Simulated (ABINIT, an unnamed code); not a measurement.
# A GW chain in ABINIT: TlCl (Fm-3m)

How does a plane-wave GW calculation on TlCl (Fm-3m) run from the first input to the gap?

Program: ABINIT 10.8.3. Level of theory: LDA and many-body steps on it, plane waves. Results are calculated unless marked as measured.

## 1. Starting point

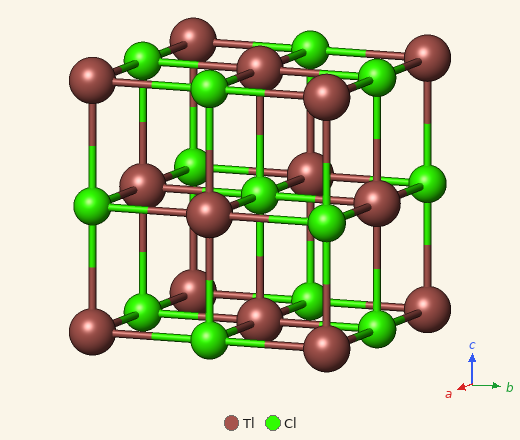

Start, viewed slightly off an axis; thallium brown, chlorine green. This picture shows the conventional cell, with its axes. Some periodic images of atoms are drawn too.

The cell and positions are those that the Materials Project relaxed with its own functionals (PBE, PBE+U or r2SCAN), kept fixed. This is not the form that TlCl usually takes at ambient conditions. Spin-orbit coupling is left out unless a step names it.

## 2. Ground state

This step: ABINIT 10.8.3; DFT, LDA, plane waves, norm-conserving pseudopotentials.

The ground-state density comes first.

Input file run.abi:

```
acell 3*1.0 Angstrom
rprim 
  0.000000000000 3.219550764400 3.219550764400
  3.219550764400 0.000000000000 3.219550764400
  3.219550764400 3.219550764400 0.000000000000
ntypat 2
znucl 81 17
natom 2
typat 1 2
xred 
  0.000000000000 0.000000000000 0.000000000000
  0.500000000000 0.500000000000 0.500000000000
pp_dirpath "pseudos"
pseudos "Tl.upf, Cl.upf"
ecut 27
ngkpt 6 6 6
nshiftk 1
shiftk 0 0 0
kptopt 1
chksymbreak 0
nband 15
occopt 1
tolvrs 1e-10
nstep 60
prtwf 0
optforces 0
optstress 0
indata_prefix "in"
outdata_prefix "out"
tmpdata_prefix "tmp"
```

Started as:

```console
OMP_NUM_THREADS=1 mpirun -n 4 abinit run.abi > log
```

Numbers of over 12 decimals in the logs are rounded to 6 here.

The log of the run:

```text
.Version 10.8.3 of ABINIT. v10.8.2 released Aug 2026.

 Symmetries : space group Fm -3 m (#225); Bravais cF (face-center cubic)
================================================================================
 Values of the parameters that define the memory need of the present run
     intxc =       0    ionmov =       0      iscf =       7    lmnmax =       6
     lnmax =       6     mgfft =      45  mpssoang =       3    mqgrid =    3001
     natom =       2  nloc_mem =       1    nspden =       1   nspinor =       1
    nsppol =       1      nsym =      48    n1xccc =    2501    ntypat =       2
    occopt =       1   xclevel =       1
-    mband =          15        mffmem =           1         mkmem =           4
       mpw =        3042          nfft =       91125          nkpt =          16
================================================================================
  Rough estimation (10% accuracy) of disk space for files :
================================================================================

--------------------------------------------------------------------------------
------------- Echo of variables that govern the present computation ------------
--------------------------------------------------------------------------------
 -outvars: echo values of preprocessed input variables --------
            acell      1.8897261259E+00  1.8897261259E+00  1.8897261259E+00 Bohr

      chksymbreak           0
             ecut      2.70000000E+01 Hartree
-          fftalg         312

              ixc       -1012
              kpt      0.00000000E+00  0.00000000E+00  0.00000000E+00
                       1.66666667E-01  0.00000000E+00  0.00000000E+00
                       3.33333333E-01  0.00000000E+00  0.00000000E+00
                       5.00000000E-01  0.00000000E+00  0.00000000E+00
                       1.66666667E-01  1.66666667E-01  0.00000000E+00
                       3.33333333E-01  1.66666667E-01  0.00000000E+00
                       5.00000000E-01  1.66666667E-01  0.00000000E+00
                      -3.33333333E-01  1.66666667E-01  0.00000000E+00
                      -1.66666667E-01  1.66666667E-01  0.00000000E+00
   [... 5 further rows ...]
                      -3.33333333E-01  3.33333333E-01  1.66666667E-01
                      -3.33333333E-01  5.00000000E-01  1.66666667E-01
         kptrlatt        6    0    0      0    6    0      0    0    6
          kptrlen      5.16250390E+01
P           mkmem           4
            natom           2
            nband          15
            ngfft          45      45      45
             nkpt          16
            nstep          60
             nsym          48
           ntypat           2
              occ      2.000000  2.000000  2.000000  2.000000  2.000000  2.000000
                       2.000000  2.000000  2.000000  2.000000  0.000000  0.000000
[...]
optforces           0
        optstress           0
            prtwf           0
            rprim      0.0000000000E+00  3.2195507644E+00  3.2195507644E+00
[...]
spgroup         225

           tolvrs      1.00000000E-10

             xred      0.0000000000E+00  0.0000000000E+00  0.0000000000E+00
[...]
znucl       81.00000   17.00000

================================================================================

 chkinp: Checking input parameters for consistency.

================================================================================
== DATASET  1 ==================================================================
-   mpi_nproc: 4, omp_nthreads: 1 (-1 if OMP is not activated)

--- !DatasetInfo
iteration_state: {dtset: 1, }
dimensions: {natom: 2, nkpt: 16, mband: 15, nsppol: 1, nspinor: 1, nspden: 1, mpw: 3042, }
cutoff_energies: {ecut:  27.0, pawecutdg:  -1.0, }
electrons: {nelect:   2.00000000E+01, charge:   0.00000000E+00, occopt:   1.00000000E+00, tsmear:   1.00000000E-02, }

 Real(R)+Recip(G) space primitive vectors, cartesian coordinates (Bohr,Bohr^-1):
 R(1)=  0.0000000  6.0840692  6.0840692  G(1)= -0.0821818  0.0821818  0.0821818
 R(2)=  6.0840692  0.0000000  6.0840692  G(2)=  0.0821818 -0.0821818  0.0821818
 R(3)=  6.0840692  6.0840692  0.0000000  G(3)=  0.0821818  0.0821818 -0.0821818
 Unit cell volume ucvol=  4.5041457E+02 bohr^3
 Angles (23,13,12)=  6.00000000E+01  6.00000000E+01  6.00000000E+01 degrees

 getcut: wavevector=  0.0000  0.0000  0.0000  ngfft=  45  45  45
         ecut(hartree)=     27.000   => boxcut(ratio)=   2.18623

--- Pseudopotential description ------------------------------------------------
- Tl Generated using ONCVPSP code by D. R. Hamann
- 81.00000  13.00000  180309                  znucl, zion, pspdat
12 -1012 2 -1 1936                            pspcod,pspxc,lmax,lloc,mmax
     nproj     2     2     2
  pspatm : epsatm=   37.12709760
         --- l  ekb(1:nproj) -->
[...]
pspatm: atomic psp has been read  and splines computed

- Cl Generated using ONCVPSP code by D. R. Hamann
- 17.00000   7.00000  180309                  znucl, zion, pspdat
12 -1012 2 -1 1016                            pspcod,pspxc,lmax,lloc,mmax
     nproj     2     2     2
  pspatm : epsatm=    8.88507506
         --- l  ekb(1:nproj) -->
[...]
2   -2.920207   -0.831515
 pspatm: atomic psp has been read  and splines computed

   9.20243453E+02                                ecore*ucvol(ha*bohr**3)
--------------------------------------------------------------------------------

_setup2: Arith. and geom. avg. npw (full set) are    3017.653    3017.622

================================================================================

--- !BeginCycle
iteration_state: {dtset: 1, }
solver: {iscf: 7, nstep: 60, nline: 4, wfoptalg: 0, }
tolerances: {tolvrs: 1.00E-10, }

     iter   Etot(hartree)      deltaE(h)  residm     vres2
 ETOT  1  -76.937186362632    -7.694E+01 2.826E-01 1.591E+02
 ETOT  2  -77.128535853969    -1.913E-01 5.781E-03 4.074E+01
 ETOT  3  -77.136908781628    -8.373E-03 2.854E-03 1.140E+00
 ETOT  4  -77.136959180516    -5.040E-05 1.793E-03 1.643E-01
 ETOT  5  -77.136991050668    -3.187E-05 2.934E-03 2.705E-02
 ETOT  6  -77.136993617076    -2.566E-06 1.038E-03 1.477E-03
 ETOT  7  -77.136993827241    -2.102E-07 1.014E-03 1.160E-05
 ETOT  8  -77.136993828955    -1.714E-09 3.277E-04 8.684E-08
 ETOT  9  -77.136993828968    -1.241E-11 2.047E-04 1.477E-09
 ETOT 10  -77.136993828969    -1.108E-12 1.424E-04 1.121E-12

 At SCF step   10       vres2   =  1.12E-12 < tolvrs=  1.00E-10 =>converged.

--- !ResultsGS
iteration_state: {dtset: 1, }
comment   : Summary of ground state results
lattice_vectors:
- [  0.0000000,   6.0840692,   6.0840692, ]
- [  6.0840692,   0.0000000,   6.0840692, ]
- [  6.0840692,   6.0840692,   0.0000000, ]
lattice_lengths: [   8.60417,    8.60417,    8.60417, ]
lattice_angles: [ 60.000,  60.000,  60.000, ] # degrees, (23, 13, 12)
lattice_volume:   4.5041457E+02
convergence: {deltae: -1.108E-12, res2:  1.121E-12, residm:  1.424E-04, diffor:  0.000E+00, }
etotal    :  -7.71369938E+01
entropy   :   0.00000000E+00
fermie    :   2.72499983E-02
cartesian_stress_tensor: null
pressure_GPa: null
xred      :
- [  0.0000E+00,   0.0000E+00,   0.0000E+00, Tl]
- [  5.0000E-01,   5.0000E-01,   5.0000E-01, Cl]
cartesian_forces: null
force_length_stats: {min: null, max: null, mean: null, }

 Integrated electronic density in atomic spheres:
 ------------------------------------------------
 Atom  Sphere_radius  Integrated_density
    1        2.00000          9.40347560
    2        2.00000          4.97353704
================================================================================

 ----iterations are completed or convergence reached----

 Mean square residual over all n,k,spin=   13.139E-07; max=  14.238E-05
 reduced coordinates (array xred) for    2 atoms
       0.000000000000      0.000000000000      0.000000000000
       0.500000000000      0.500000000000      0.500000000000
 rms dE/dt=  0.0000E+00; max dE/dt=  0.0000E+00; dE/dt below (all hartree)
    1       0.000000000000      0.000000000000      0.000000000000
    2       0.000000000000      0.000000000000      0.000000000000

 cartesian coordinates (angstrom) at end:
    1      0.000000     0.000000     0.000000
    2      3.219551     3.219551     3.219551
 length scales=  1.889726125908  1.889726125908  1.889726125908 bohr
              =  1.000000000000  1.000000000000  1.000000000000 angstroms
 prteigrs : about to open file out_EIG
 Fermi (or HOMO) energy (hartree) =   0.02725   Average Vxc (hartree)=  -0.32710
 Eigenvalues (hartree) for nkpt=  16  k points:
 kpt#   1, nband= 15, wtk=  0.00463, kpt=  0.0000  0.0000  0.0000 (reduced coord)
  -0.47681   -0.32898   -0.32898   -0.32898   -0.32841   -0.32841   -0.12553   -0.03867
  -0.03867   -0.03867    0.27549    0.27549    0.27549    0.34739    0.34739
 prteigrs : prtvol=0 or 1, do not print more k-points.

--- !EnergyTerms
iteration_state     : {dtset: 1, }
comment             : Components of total free energy in Hartree
kinetic             :  3.68725124958462E+01
hartree             :  1.61283319180495E+01
xc                  : -2.33552764280887E+01
Ewald energy        : -4.92199907318252E+01
psp_core            :  2.04310321435828E+00
local_psp           : -5.13298210399367E+01
non_local_psp       : -8.27585325737209E+00
total_energy        : -7.71369938289687E+01
total_energy_eV     : -2.09900453293392E+03
band_energy         : -4.72045867876844E+00

== END DATASET(S) ==============================================================
================================================================================

 -outvars: echo values of variables after computation  --------
           etotal     -7.7136993829E+01
            nband          15
             nkpt          16
          spgroup         225
 [... the other variables as echoed above ...]

 Calculation completed.
```

Run time: 17 s. Hardware: 4 MPI ranks of Arm Neoverse N1, shared host; peak memory 0.31 GiB.

Numbers from this step:

* total energy: -2099.0045 eV
* gap: 2.176 eV
* k of the valence top: 0.5, 0, 0
* k of the conduction bottom: 0.5, 0, 0
* least direct gap: 2.176 eV

The gap is direct, at (0.500, 0.000, 0.000).

## 3. Bands along the symmetry lines

The cheap functional maps the bands first; the places of the edges decide which points the dearer methods must see.

Input file run.abi:

```
acell 3*1.0 Angstrom
rprim 
  0.000000000000 3.219550764400 3.219550764400
  3.219550764400 0.000000000000 3.219550764400
  3.219550764400 3.219550764400 0.000000000000
ntypat 2
znucl 81 17
natom 2
typat 1 2
xred 
  0.000000000000 0.000000000000 0.000000000000
  0.500000000000 0.500000000000 0.500000000000
pp_dirpath "pseudos"
pseudos "Tl.upf, Cl.upf"
ecut 27
iscf -2
irdden 1
kptopt 0
nkpt 50
kpt 
  0.00000000 0.00000000 0.00000000
  0.06250000 0.00000000 0.06250000
  0.12500000 0.00000000 0.12500000
  0.18750000 0.00000000 0.18750000
  0.25000000 0.00000000 0.25000000
  0.31250000 0.00000000 0.31250000
  0.37500000 0.00000000 0.37500000
  0.43750000 0.00000000 0.43750000
  0.50000000 0.00000000 0.50000000
  0.51562500 0.03125000 0.51562500
  0.53125000 0.06250000 0.53125000
  0.54687500 0.09375000 0.54687500
  0.56250000 0.12500000 0.56250000
  0.57812500 0.15625000 0.57812500
  0.59375000 0.18750000 0.59375000
  0.60937500 0.21875000 0.60937500
  0.62500000 0.25000000 0.62500000
  0.37500000 0.37500000 0.75000000
  0.32812500 0.32812500 0.65625000
  0.28125000 0.28125000 0.56250000
  0.23437500 0.23437500 0.46875000
  0.18750000 0.18750000 0.37500000
  0.14062500 0.14062500 0.28125000
  0.09375000 0.09375000 0.18750000
  0.04687500 0.04687500 0.09375000
  0.00000000 0.00000000 0.00000000
  0.06250000 0.06250000 0.06250000
  0.12500000 0.12500000 0.12500000
  0.18750000 0.18750000 0.18750000
  0.25000000 0.25000000 0.25000000
  0.31250000 0.31250000 0.31250000
  0.37500000 0.37500000 0.37500000
  0.43750000 0.43750000 0.43750000
  0.50000000 0.50000000 0.50000000
  0.50000000 0.46875000 0.53125000
  0.50000000 0.43750000 0.56250000
  0.50000000 0.40625000 0.59375000
  0.50000000 0.37500000 0.62500000
  0.50000000 0.34375000 0.65625000
  0.50000000 0.31250000 0.68750000
  0.50000000 0.28125000 0.71875000
  0.50000000 0.25000000 0.75000000
  0.50000000 0.21875000 0.71875000
  0.50000000 0.18750000 0.68750000
  0.50000000 0.15625000 0.65625000
  0.50000000 0.12500000 0.62500000
  0.50000000 0.09375000 0.59375000
  0.50000000 0.06250000 0.56250000
  0.50000000 0.03125000 0.53125000
  0.50000000 0.00000000 0.50000000
istwfk *1
nband 17
nbdbuf 2
tolwfr 1e-08
nstep 40
prtwf 0
prtvol 0
indata_prefix "in"
outdata_prefix "out"
tmpdata_prefix "tmp"
```

The log of the run:

```text
.Version 10.8.3 of ABINIT. v10.8.2 released Aug 2026.

 Symmetries : space group Fm -3 m (#225); Bravais cF (face-center cubic)
[... echo of the input left out ...]
== DATASET  1 ==================================================================
-   mpi_nproc: 4, omp_nthreads: 1 (-1 if OMP is not activated)

--- !DatasetInfo
iteration_state: {dtset: 1, }
dimensions: {natom: 2, nkpt: 50, mband: 17, nsppol: 1, nspinor: 1, nspden: 1, mpw: 3042, }
cutoff_energies: {ecut:  27.0, pawecutdg:  -1.0, }
electrons: {nelect:   2.00000000E+01, charge:   0.00000000E+00, occopt:   1.00000000E+00, tsmear:   1.00000000E-02, }

 Real(R)+Recip(G) space primitive vectors, cartesian coordinates (Bohr,Bohr^-1):
 R(1)=  0.0000000  6.0840692  6.0840692  G(1)= -0.0821818  0.0821818  0.0821818
 R(2)=  6.0840692  0.0000000  6.0840692  G(2)=  0.0821818 -0.0821818  0.0821818
 R(3)=  6.0840692  6.0840692  0.0000000  G(3)=  0.0821818  0.0821818 -0.0821818
 Unit cell volume ucvol=  4.5041457E+02 bohr^3
 Angles (23,13,12)=  6.00000000E+01  6.00000000E+01  6.00000000E+01 degrees

 getcut: wavevector=  0.0000  0.0000  0.0000  ngfft=  45  45  45
         ecut(hartree)=     27.000   => boxcut(ratio)=   2.18623

--- Pseudopotential description ------------------------------------------------
- Tl Generated using ONCVPSP code by D. R. Hamann
- 81.00000  13.00000  180309                  znucl, zion, pspdat
12 -1012 2 -1 1936                            pspcod,pspxc,lmax,lloc,mmax
     nproj     2     2     2
  pspatm : epsatm=   37.12709760
         --- l  ekb(1:nproj) -->
             0    7.026347    0.979571
             1    4.202812    0.840368
             2   -2.707195   -0.592381
 pspatm: atomic psp has been read  and splines computed

- Cl Generated using ONCVPSP code by D. R. Hamann
- 17.00000   7.00000  180309                  znucl, zion, pspdat
12 -1012 2 -1 1016                            pspcod,pspxc,lmax,lloc,mmax
     nproj     2     2     2
  pspatm : epsatm=    8.88507506
         --- l  ekb(1:nproj) -->
[...]
pspatm: atomic psp has been read  and splines computed

--------------------------------------------------------------------------------

================================================================================
 prteigrs : about to open file out_EIG
 Non-SCF case, kpt    1 (  0.00000  0.00000  0.00000), residuals and eigenvalues=
  5.06E-09  2.90E-09  5.79E-09  8.73E-09  3.76E-09  6.87E-09  5.93E-09  3.97E-09
  7.76E-09  8.05E-09  4.32E-09  7.68E-09  7.38E-09  8.49E-09  7.36E-09  2.01E-07
  2.65E-07
 -4.7681E-01 -3.2898E-01 -3.2898E-01 -3.2898E-01 -3.2841E-01 -3.2841E-01
 -1.2553E-01 -3.8673E-02 -3.8673E-02 -3.8673E-02  2.7549E-01  2.7549E-01
  2.7549E-01  3.4739E-01  3.4739E-01  3.4739E-01  3.7525E-01
 Non-SCF case, kpt    2 (  0.06250  0.00000  0.06250), residuals and eigenvalues=
[...]
Non-SCF case, kpt    3 (  0.12500  0.00000  0.12500), residuals and eigenvalues=
[...]
3.18E-06
[...]
2.6130E-01  3.1768E-01  3.8126E-01  3.8126E-01  3.9909E-01
[...]
Non-SCF case, kpt   49 (  0.50000  0.03125  0.53125), residuals and eigenvalues=
[...]
2.4756E-01  2.6544E-01  4.4609E-01  4.8601E-01  5.0934E-01
 Non-SCF case, kpt   50 (  0.50000  0.00000  0.50000), residuals and eigenvalues=
[...]
-4.7137E-01 -3.2996E-01 -3.2750E-01 -3.2682E-01 -3.2682E-01 -3.2409E-01
 -1.0715E-01 -8.5856E-02 -5.6215E-02 -5.6215E-02  2.0493E-01  2.5051E-01
  2.5051E-01  2.5624E-01  4.4376E-01  4.8448E-01  5.1205E-01

--- !ResultsGS
iteration_state: {dtset: 1, }
comment   : Summary of ground state results
lattice_vectors:
- [  0.0000000,   6.0840692,   6.0840692, ]
- [  6.0840692,   0.0000000,   6.0840692, ]
- [  6.0840692,   6.0840692,   0.0000000, ]
lattice_lengths: [   8.60417,    8.60417,    8.60417, ]
lattice_angles: [ 60.000,  60.000,  60.000, ] # degrees, (23, 13, 12)
lattice_volume:   4.5041457E+02
convergence: {deltae:  0.000E+00, res2:  0.000E+00, residm:  9.988E-09, diffor:  0.000E+00, }
etotal    :  -7.71369938E+01
entropy   :   0.00000000E+00
fermie    :   2.72499983E-02
cartesian_stress_tensor: null
pressure_GPa: null
xred      :
- [  0.0000E+00,   0.0000E+00,   0.0000E+00, Tl]
- [  5.0000E-01,   5.0000E-01,   5.0000E-01, Cl]
cartesian_forces: null
force_length_stats: {min: null, max: null, mean: null, }

 Integrated electronic density in atomic spheres:
 ------------------------------------------------
 Atom  Sphere_radius  Integrated_density
[...]
================================================================================

 ----iterations are completed or convergence reached----

 Mean square residual over all n,k,spin=   58.163E-10; max=  99.875E-10
 reduced coordinates (array xred) for    2 atoms
       0.000000000000      0.000000000000      0.000000000000
       0.500000000000      0.500000000000      0.500000000000

 cartesian coordinates (angstrom) at end:
    1      0.000000     0.000000     0.000000
    2      3.219551     3.219551     3.219551
 length scales=  1.889726125908  1.889726125908  1.889726125908 bohr
              =  1.000000000000  1.000000000000  1.000000000000 angstroms
 prteigrs : about to open file out_EIG
 Eigenvalues (hartree) for nkpt=  50  k points:
 kpt#   1, nband= 17, wtk=  1.00000, kpt=  0.0000  0.0000  0.0000 (reduced coord)
[...]
kpt#   2, nband= 17, wtk=  1.00000, kpt=  0.0625  0.0000  0.0625 (reduced coord)
[...]
kpt#   3, nband= 17, wtk=  1.00000, kpt=  0.1250  0.0000  0.1250 (reduced coord)
[...]
kpt#  49, nband= 17, wtk=  1.00000, kpt=  0.5000  0.0313  0.5313 (reduced coord)
[...]
0.50934
 kpt#  50, nband= 17, wtk=  1.00000, kpt=  0.5000  0.0000  0.5000 (reduced coord)
  -0.47137   -0.32996   -0.32750   -0.32682   -0.32682   -0.32409   -0.10715   -0.08586
  -0.05622   -0.05622    0.20493    0.25051    0.25051    0.25624    0.44376    0.48448
   0.51205

== END DATASET(S) ==============================================================
================================================================================

 -outvars: echo values of variables after computation  --------
            nband          17
             nkpt          50
          spgroup         225
 [... the other variables as echoed above ...]

 Calculation completed.
```

Run time: 33 s. Hardware: 4 MPI ranks; peak memory 0.29 GiB.

Numbers from this step:

| Quantity | Value |
| --- | --- |
| gap | 2.176 eV |
| k of the valence top | 0.5, 0.5, 0.5 |
| k of the conduction bottom | 0.5, 0.5, 0.5 |
| least direct gap | 2.176 eV |

The gap is 2.176 eV, as in the run before at this level.

Electronic bands along the path, in eV, zero at the top of the highest filled band:

```csv
point,band 7,band 8,band 9,band 10,band 11,band 12,band 13,band 14
Γ,-4.16,-1.79,-1.79,-1.79,6.75,6.75,6.75,8.71
X,-3.66,-3.08,-2.27,-2.27,4.83,6.08,6.08,6.23
U,-4.33,-2.85,-2.03,-1.35,4.18,4.80,5.42,7.97
jump to K,-4.33,-2.85,-2.03,-1.35,4.18,4.80,5.42,7.97
Γ,-4.16,-1.79,-1.79,-1.79,6.75,6.75,6.75,8.71
L,-5.11,-1.62,-1.62,0.00,2.18,4.60,4.60,9.10
W,-4.24,-2.68,-2.68,-0.91,4.22,4.87,4.87,9.58
X,-3.66,-3.08,-2.27,-2.27,4.83,6.08,6.08,6.23
```

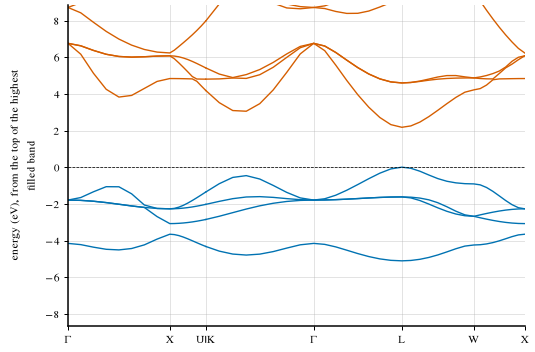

Electronic bands along the path; lines of filled and empty bands in two colours.

(Continued in part 2 of 2.)

[Paths, hosts, dates, memory and timing lines, banners, echoed tables and standing remarks are left out of the program output.]

[Logs are printed without paths, hosts, clocks, repeated set-up lines and the standing remarks that a program may print on its own settings, such as how far it seeks lower states.]

[Runs of the session that timed out or met a known fault of the program may be left out.]

[Hosts, paths, dates, database ids (printed as entryN), source tags and the programs' standing remarks are cut or masked in the printed files.]

[G0W0 gaps are taken among the corrected bands and points alone; a level outside them can change the order at an edge.]

[Where the unnamed code stands beside ABINIT at settings called matched, ABINIT's density can come from a denser mesh and the files from another edition; pairs whose starting gaps differed by over 0.03 eV were left out, so agreement reads better than it is.]
